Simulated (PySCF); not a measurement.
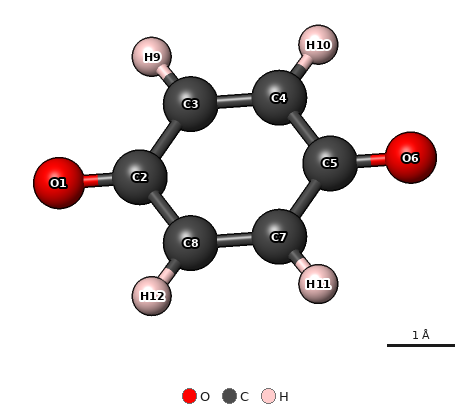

Figure 1. The structure as given in the input (ball-and-stick view, seen at a tilt; atoms are numbered from 1 in the order of the input).

C6H4O2: single-point calculation

- system: C6H4O2
- method: BHLYP/6-31G*, RKS (PySCF 2.14.0)

The geometry comes from this level: PBE0-D4/def2-TZVP.

### Input file (job.py)
```python
from pyscf import gto, dft

mol = gto.M(
    atom='''
O        0.965660      -1.556030       1.911360
C        0.522820      -0.842710       1.035370
C        0.896790       0.583380       0.945150
C        0.410720       1.367060      -0.017890
C       -0.522550       0.842630      -1.035580
O       -0.964520       1.555670      -1.912230
C       -0.897020      -0.583310      -0.944970
C       -0.410940      -1.366990       0.018060
H        1.582960       0.942230       1.704310
H        0.668520       2.416560      -0.107430
H       -1.583450      -0.942080      -1.703940
H       -0.668990      -2.416420       0.107790
''',
    verbose=4,
    max_memory=1860,
    basis='6-31g*',
)

mf = dft.RKS(mol)
mf.xc = 'bhandhlyp'
mf.grids.level = 5
mf.conv_tol = 1e-10
mf.kernel()
if not mf.converged:
    mf = mf.newton().run(mf.mo_coeff, mf.mo_occ)

e_tot = mf.e_tot
print('Final energy', e_tot)
```

Run on 1 thread of Intel Xeon @ 2.70GHz, 189 GiB of memory available, shared host.

Run as:
```bash
OMP_NUM_THREADS=1 python job.py
```

### Log
```
PySCF version 2.14.0

[INPUT] num. atoms = 12
[INPUT] num. electrons = 56
[INPUT] charge = 0
[INPUT] spin (= nelec alpha-beta = 2S) = 0
[INPUT] symmetry False subgroup None
[INPUT] Mole.unit = angstrom
[INPUT] Symbol           X                Y                Z      unit          X                Y                Z       unit  Magmom
[INPUT]  1 O      0.965660000000  -1.556030000000   1.911360000000 AA    1.824832929447  -2.940470541607   3.611946925449 Bohr   0.0
[INPUT]  2 C      0.522820000000  -0.842710000000   1.035370000000 AA    0.987986612445  -1.592491102432   1.956565737591 Bohr   0.0
[INPUT]  3 C      0.896790000000   0.583380000000   0.945150000000 AA    1.694687491249   1.102428426549   1.786074646633 Bohr   0.0
[INPUT]  4 C      0.410720000000   1.367060000000  -0.017890000000 AA    0.776148313881   2.583368995848  -0.033807200368 Bohr   0.0
[INPUT]  5 C     -0.522550000000   0.842630000000  -1.035580000000 AA   -0.987476386391   1.592339924342  -1.956962580077 Bohr   0.0
[INPUT]  6 O     -0.964520000000   1.555670000000  -1.912230000000 AA   -1.822678641665   2.939790240202  -3.613590987177 Bohr   0.0
[INPUT]  7 C     -0.897020000000  -0.583310000000  -0.944970000000 AA   -1.695122128257  -1.102296145720  -1.785734495930 Bohr   0.0
[INPUT]  8 C     -0.410940000000  -1.366990000000   0.018060000000 AA   -0.776564053629  -2.583236715019   0.034128453810 Bohr   0.0
[INPUT]  9 H      1.582960000000   0.942230000000   1.704310000000 AA    2.991360866142   1.780556646349   3.220679131357 Bohr   0.0
[INPUT] 10 H      0.668520000000   2.416560000000  -0.107430000000 AA    1.263319708794   4.566636563579  -0.203013277562 Bohr   0.0
[INPUT] 11 H     -1.583450000000  -0.942080000000  -1.703940000000 AA   -2.992286831943  -1.780273187430  -3.219979932691 Bohr   0.0
[INPUT] 12 H     -0.668990000000  -2.416420000000   0.107790000000 AA   -1.264207880073  -4.566372001922   0.203693578967 Bohr   0.0

nuclear repulsion = 324.248076113628
number of shells = 56
number of NR pGTOs = 232
number of NR cGTOs = 120
basis = 6-31g*
ecp = {}

******** <class 'pyscf.dft.rks.RKS'> ********
method = RKS
initial guess = minao
damping factor = 0
level_shift factor = 0
DIIS = <class 'pyscf.scf.diis.CDIIS'>
diis_start_cycle = 1
diis_space = 8
diis_damp = 0
SCF conv_tol = 1e-10
SCF conv_tol_grad = None
SCF max_cycles = 50
direct_scf = True
direct_scf_tol = 1e-13
XC library pyscf.dft.libxc version 7.0.0
    S. Lehtola, C. Steigemann, M. J.T. Oliveira, and M. A.L. Marques.,  SoftwareX 7, 1–5 (2018)
XC functionals = bhandhlyp
    Defined through Gaussian implementation.
radial grids:
    Treutler-Ahlrichs [JCP 102, 346 (1995); DOI:10.1063/1.469408] (M4) radial grids

becke partition: Becke, JCP 88, 2547 (1988); DOI:10.1063/1.454033
pruning grids: <function nwchem_prune>
grids dens level: 5
symmetrized grids: False
atomic radii adjust function: <function treutler_atomic_radii_adjust>
small_rho_cutoff = 0
Set gradient conv threshold to 1e-05
Initial guess from minao.
tot grids = 437984
init E= -382.866996419593
  HOMO = -0.30564253770529  LUMO = -0.182684716964364  gap/eV = 3.34585
cycle= 1 E= -380.985784262701  delta_E= 1.88  |g|= 1.06  |ddm|= 3.79
  HOMO = -0.216062179689233  LUMO = -0.0726800394227674  gap/eV = 3.90163
cycle= 2 E= -380.611045670175  delta_E= 0.375  |g|= 1.79  |ddm|= 2.87
  HOMO = -0.330699716587609  LUMO = -0.0863628000757997  gap/eV = 6.64875
cycle= 3 E= -381.229331542664  delta_E= -0.618  |g|= 0.0792  |ddm|= 2.02
  HOMO = -0.341072159277616  LUMO = -0.0899097578334125  gap/eV = 6.83448
cycle= 4 E= -381.230767370364  delta_E= -0.00144  |g|= 0.0487  |ddm|= 0.121
  HOMO = -0.340746006023481  LUMO = -0.0852561436978894  gap/eV = 6.95223
cycle= 5 E= -381.231366503377  delta_E= -0.000599  |g|= 0.00826  |ddm|= 0.0657
  HOMO = -0.340415556798935  LUMO = -0.0843465852338321  gap/eV = 6.96799
cycle= 6 E= -381.231385018699  delta_E= -1.85e-05  |g|= 0.00323  |ddm|= 0.0144
  HOMO = -0.341039641204672  LUMO = -0.0846985791379944  gap/eV = 6.97540
cycle= 7 E= -381.231387799811  delta_E= -2.78e-06  |g|= 0.000908  |ddm|= 0.00717
  HOMO = -0.341017140820613  LUMO = -0.0846049061572192  gap/eV = 6.97733
cycle= 8 E= -381.231388010862  delta_E= -2.11e-07  |g|= 0.000171  |ddm|= 0.00174
  HOMO = -0.341032172049216  LUMO = -0.084605141204789  gap/eV = 6.97773
cycle= 9 E= -381.231388017422  delta_E= -6.56e-09  |g|= 2.8e-05  |ddm|= 0.000272
  HOMO = -0.341031787647725  LUMO = -0.0846039048104568  gap/eV = 6.97776
cycle= 10 E= -381.231388017569  delta_E= -1.47e-10  |g|= 1.41e-05  |ddm|= 3.92e-05
  HOMO = -0.341032011658906  LUMO = -0.0846040235326364  gap/eV = 6.97776
cycle= 11 E= -381.231388017608  delta_E= -3.97e-11  |g|= 4.26e-06  |ddm|= 1.73e-05
  HOMO = -0.341031869433842  LUMO = -0.084604326199091  gap/eV = 6.97775
```

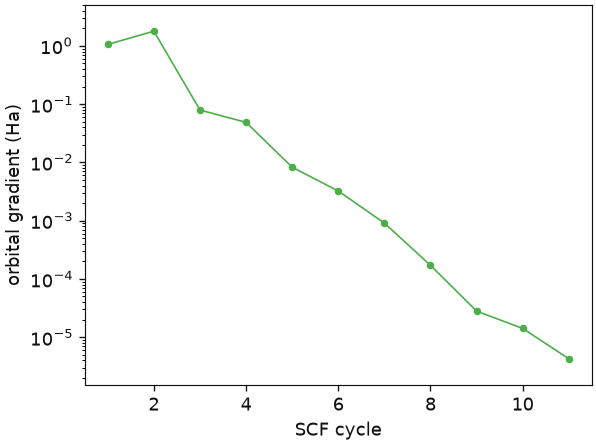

Figure 2. Convergence of the self-consistent field: orbital gradient against the SCF cycle. The residual falls almost steadily, with no more than small rises.

```
Extra cycle  E= -381.231388017606  delta_E= 2.61e-12  |g|= 6.13e-06  |ddm|= 1.08e-05
converged SCF energy = -381.231388017606
Final energy -381.2313880176057
```

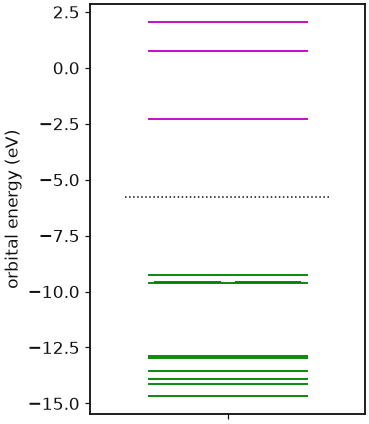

Figure 3. Orbital energies near the frontier; the dotted line parts filled from empty levels, and levels within 0.02 eV of each other stand side by side. Highest filled −9.28 eV, lowest empty −2.30 eV, 6.98 eV apart.

### Key numbers

```csv
quantity,value
outcome,converged
total energy,−381.231388 hartree
basis functions,120
HOMO,−9.28 eV
LUMO,−2.30 eV
dipole moment,0.00 D
wall time,44 s
peak memory,0.68 GiB
```
